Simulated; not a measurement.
# The hydrogen on a lattice site H_O in MgO (Fm-3m) at charge +1, part 2 of 2

One charge state (+1) of a hydrogen on a lattice site in MgO (Fm-3m), run in a cell of 54 host atoms with 1 O taken out and 1 H put in.

Plane-wave PAW DFT, PBEsol; relaxation and single points of a defect supercell at fixed charge in a uniform background.

So far: Starting point; Relaxing the atoms, PBEsol.

### Step 3. Levels and charges at this geometry

Level of this step: plane-wave PAW DFT, PBEsol; single point of a charged defect supercell on the structure relaxed with PBEsol; PAW set soft_1.

Defect states can disperse in a cell of this size, so the energy is taken again at a 2×2×2 shifted mesh, on the relaxed structure. This run also reports how far each state near the gap is spread.

The sampling is now a 2×2×2 shifted mesh.

Contents of qp1.point/input.yaml:

```yaml
crystal:
  checkpoint: "../qp1.relax_smeared.run"
  host: checkpoint
total_charge: 1
basis:
  ecutwfc: 420
  xc_grid: 2
hamiltonian:
  xc: pbesol
  pseudopotentials: { kind: paw, paw: { folder: soft_1 }, xc_functional: pbe }
kpoints:
  mp_grid: { grid: [2, 2, 2], shift: [0.5, 0.5, 0.5] }
scf:
  occupations: { method: fermi_dirac, width: 0.01 }
  max_iter: 100
output:
  forces: true
  eigenvalues: true
  charged_corrections:
    epsilon: 3.24
    static_epsilon: 10.37
    defect_position: [0.5, 0.5, 0.5]
  eigenstates: { localisation: true }
  populations: true
  band_densities: [{ bands: [v1, v1] }, { bands: [c1, c1] }]
  write_density: true
  write_potential: true
  volumetric_format: npy
  elf: true
checkpoint:
  read: "../qp1.relax_smeared.run"
  write: "../qp1.point.run"
  compress: false
  write_wavefunctions: false
  write_every: 100000
```

Started as:

```console
$ dft run input.yaml --threads 4 --pin off --max-ram 7536MiB --backend cpu --events-out ev --progress --plain --runs-dir out
```

Numbers of over 12 decimals in the logs are rounded to 6 here.

What it wrote:

```text
[...]
crystal.checkpoint: the structure is that of <dir>, a `relax` run, at its step 5: its result, under pbesol at a charge of 1 e; 54 atoms read, 0 with a starting moment; crystal.structure_sha256 for this input is
[...]
Crystal: 54 atoms, lattice volume = 505.423 Å³
Basis set: ecut = 420 eV, 9841 PW (Γ), exchange–correlation on 120×120×120 points (8 copies of the dense FFT grid, shifted against one another)
Bands: 267, of which v1, the nominal top of the filled ones, is band 213 counted from 1 (212 counted from 0)
Symmetry: 1 space group operations
[...]
k-points: 4 of 8 (time reversal used)
[...]
SCF iter   8: F=-66311.374449 eV  HF=-66311.374449 eV  |F-HF|=5.34e-9  |Δ(HF+E_count)|=   4.91e-8  Δρ=1.45e-6  dr2=7.80e-9  ethr=2.35e-11  ⟨swp⟩=7.2  Hψ=5654  notcnv=0
SCF 1 converged in 8 iterations: F = -66311.374449 eV  dr2 = 7.80e-9
[...]
SCF converged after 8 iterations
Free energy (F): -66311.374449 eV
[...]
Internal energy: -66311.374449 eV  (E = F + TS)
E sigma→0 (E₀):  -66311.374449 eV
Fermi energy:    10.354775 eV
[...]
--- Forces (eV/Å), atoms counted from 1 ---
  atom   1  Mg     0.00191607     0.00069807    -0.00158327
  atom   2  O     -0.00118638    -0.00192356    -0.00104541
  [... 25 atoms left out ...]
  atom  28  H      0.00045325    -0.00021505    -0.00001912
  atom  29  Mg    -0.00156535     0.00083514     0.02461973
  [... 3 atoms left out ...]
  atom  33  Mg    -0.00087266     0.02505790     0.00071220
  [... 1 atom left out ...]
  atom  35  Mg    -0.02662650     0.00151218     0.00093471
  [... 4 atoms left out ...]
  atom  40  O      0.01352927    -0.01220819    -0.00016617
  [... 3 atoms left out ...]
  atom  44  O      0.01287982     0.00127645    -0.01476319
  atom  45  Mg     0.02497988    -0.00055277    -0.00013959
  atom  46  O      0.00009692    -0.01489283    -0.01315747
  atom  47  Mg    -0.00009502    -0.02640524    -0.00018748
  [... 3 atoms left out ...]
  atom  51  Mg     0.00044106     0.00125297    -0.02410432
  [... 3 atoms left out ...]
  max |Σ_I F_I| component: 1.46e-6 eV/Å
--- Charged-cell corrections in eV (Makov–Payne, q = +1.000 e, ε = 3.240 of the electrons, 10.370 with the ions) ---
[...]
E_corr1          = +0.805746  (monopole, q²α_M/2εL)
  F Makov-Payne    = n/a  (the rows are of the electrons' constant alone; dft place-levels tells what screens the charge)
[...]
--- Band table (eV) ---
[...]
[... further k-points left out ...]
--- Löwdin populations: 54 sites ---
  site symbol       q [e]
     0     Mg      8.4624
     1      O      7.3724
  [... 25 atoms left out ...]
    27      H      1.6382
    28     Mg      8.4805
  [... 3 atoms left out ...]
    32     Mg      8.4805
  [... 1 atom left out ...]
    34     Mg      8.4805
  [... 4 atoms left out ...]
    39      O      7.3698
  [... 3 atoms left out ...]
    43      O      7.3698
    44     Mg      8.4805
    45      O      7.3698
    46     Mg      8.4805
  [... 3 atoms left out ...]
    50     Mg      8.4805
  [... 3 atoms left out ...]
  spilling = 0.009223 (of n_electrons = 426.000000)
--- Band densities, each state counted as filled ---
  window                                       electrons  max residual (eV)  cut levels
  bands: [v1, v1]                               2.000000             2.3e-9           1
  bands: [c1, c1]                               2.000000             2.7e-4           0
```

It took 37 s on 4 threads of Arm Neoverse V2, shared host; peak memory 2.6 GiB; 2.4 min of CPU time.

Reading the cycles: dr2 is the Hartree energy of the density residual (eV), the measure of convergence; HF is the Harris–Foulkes estimate of the energy, which meets the free energy F at convergence.

Under PBEsol at a 2×2×2 shifted mesh the largest force component on this structure is 0.03 eV/Å.

From eigenstates.tsv, first k-point; energies on the run's zero. The participation number counts the atoms that a state is spread over, of 54; bands count from 0.

```
spin  band  energy (eV)  occupation  participation  largest share on  share
both   207        7.285        2.00           22.1                O8   0.08
both   208        7.386        2.00           31.2               H28   0.04
both   209        7.436        2.00           27.0               O54   0.06
both   210        7.436        2.00           26.9               O54   0.06
both   211        7.706        2.00           27.1                O4   0.05
both   212        7.706        2.00           27.1               O20   0.05
both   213       12.997        0.00           51.8               H28   0.04
both   214       14.094        0.00           18.2               H28   0.18
both   215       14.289        0.00           10.5               H28   0.25
both   216       14.289        0.00           10.5               H28   0.25
both   217       15.178        0.00           48.0               H28   0.06
```

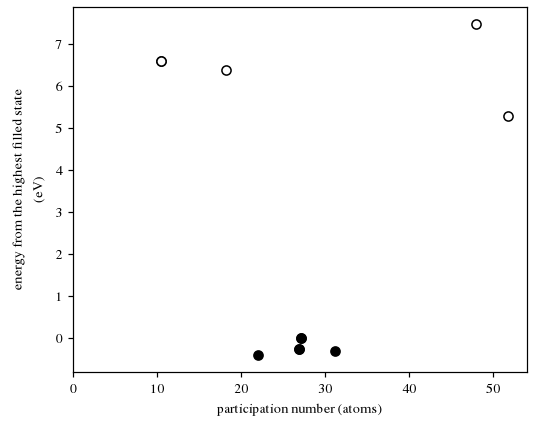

States next to the filling edge at the first k-point: energy against spread. Filled marks are occupied, open marks empty.

Under PBEsol at the first k-point of a 2×2×2 shifted mesh, the highest filled state is spread over 27 of 54 atoms, and the lowest empty one, 5.29 eV above it, is spread over 52 of 54 atoms.

Valence electrons by atom (Löwdin), nearest atoms first, with the excess over far atoms of the same element, which can also hold differences between inequivalent host sites (the log counts sites from 0):

```
atom  distance from the centre (Å)  electrons  excess
 H28                          0.01      1.638       -
Mg45                          2.19      8.481   0.011
Mg51                          2.20      8.481   0.011
Mg47                          2.20      8.481   0.011
Mg33                          2.20      8.481   0.011
Mg29                          2.21      8.481   0.011
Mg35                          2.21      8.481   0.011
 O44                          2.95      7.370  -0.006
```

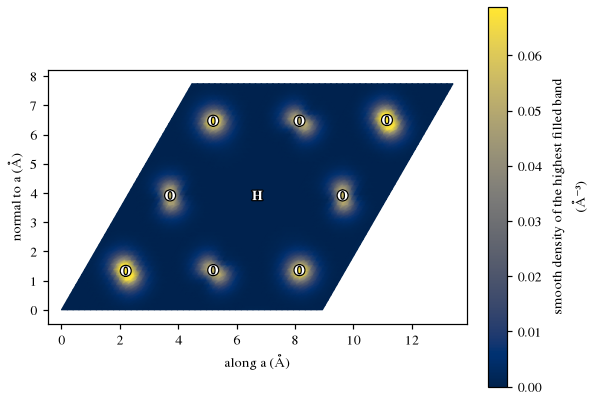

Smooth density of the highest filled band in the ac plane at fractional y = 0.500, through the centre, with atoms of O and H within 0.45 Å of it.

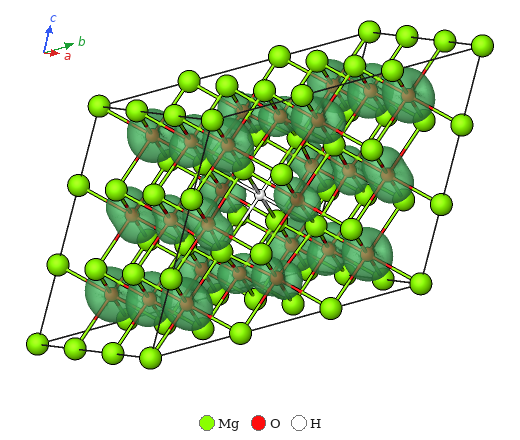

Surface of smooth density of the highest filled band = 0.01 Å⁻³, which holds about 70 % of the integral of its size. Bonds to atoms that aren't drawn are left out.

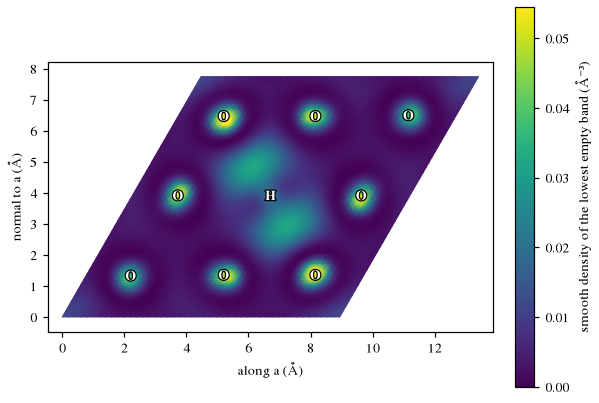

Smooth density of the lowest empty band in the ac plane at fractional y = 0.500, through the centre, with atoms of O and H within 0.45 Å of it.

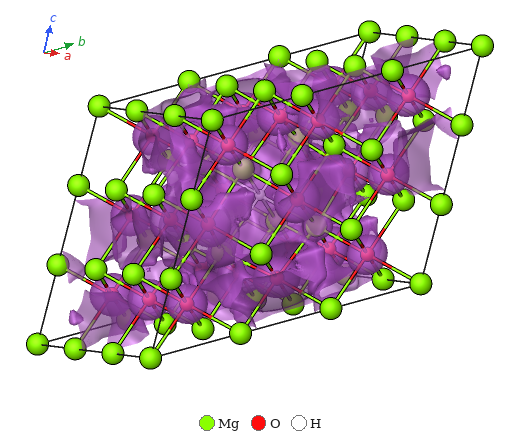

Surface of smooth density of the lowest empty band = 0.003 Å⁻³, which holds about 70 % of the integral of its size. Bonds to atoms that aren't drawn are left out.

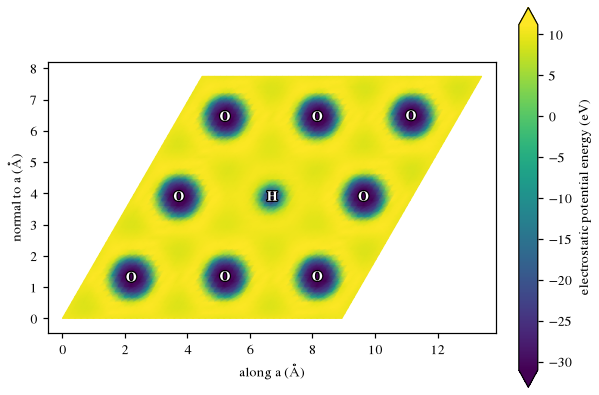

Electrostatic potential energy in the ac plane at fractional y = 0.500, through the centre, with atoms of O and H within 0.45 Å of it. With pseudopotentials it is smooth inside the atoms' cores, unlike the true potential.

From the caveats of place-levels on the PBEsol run of this state at a 2×2×2 shifted mesh, each cut to its opening words:

- charge +1: it parts from the run at its places by a charge that spreads by about 2.1 Å along one vector (1.3 Å or more is wide), by its potential at epsilon 3.24, taken [...]
- charge +1: its alignment with the host at atomic sites is doubtful: the cell is too small to show whether the defect's potential has decayed: take a larger one

### Step 4. What came out

* charge: +1
* total moment: none, the run has no spin polarisation
* energy gained in the first finished relaxation of this state as set up: 1.45 eV, from the randomly displaced start
* largest displacement from the ideal sites: 0.10 Å
* neighbours of H28: Mg 2.20, Mg 2.20, Mg 2.20, Mg 2.20, Mg 2.20, Mg 2.20 Å
* move of H28 off its site: 0.00 Å
* highest filled state at the first k-point: spread over 27 of 54 atoms
* lowest empty state at the first k-point: 5.29 eV above it, spread over 52 of 54 atoms

**Reading.** At charge +1 the cell relaxes by 1.45 eV from its start (a figure that depends in part on that start) in its first finished relaxation; after the last one (PBEsol) atoms stand up to 0.10 Å from the ideal sites; at the first k-point the highest filled state is spread over 27 of 54 atoms and the lowest empty one lies 5.29 eV above it. place-levels (PBEsol) holds charge +1 at 0 μB, and puts (+1/−1) at 4.63 eV (with band filling) above the valence top, with a gap of 4.62 eV. The energy fell by 1.449 eV from the randomly displaced start; against the sites as typed, Mg47 ends farthest off, by 0.10 Å, once the mean shift is taken out. Against a neutral run at the same places, place-levels reads the difference in charge as wide (2.11 Å where it is widest against the cell, wide from 1.26 Å); the carrier so read can be that of either run. Keep in mind: the images are only 8.9 Å apart; PBEsol makes the gap too small and tends to spread out bound carriers.

[Logs are printed without paths, hosts, clocks, repeated set-up lines and the standing remarks that a program may print on its own settings, such as how far it seeks lower states.]

[Hosts, paths, dates, database ids (printed as entryN), source tags and the programs' standing remarks are cut or masked in the printed files.]

[A defect's name tells the site on which it was built; relaxed atoms can leave that site.]

[For some hosts the program warned that the k-mesh of the response run may be too coarse for force constants and the static dielectric constant; such warnings are not shown here.]
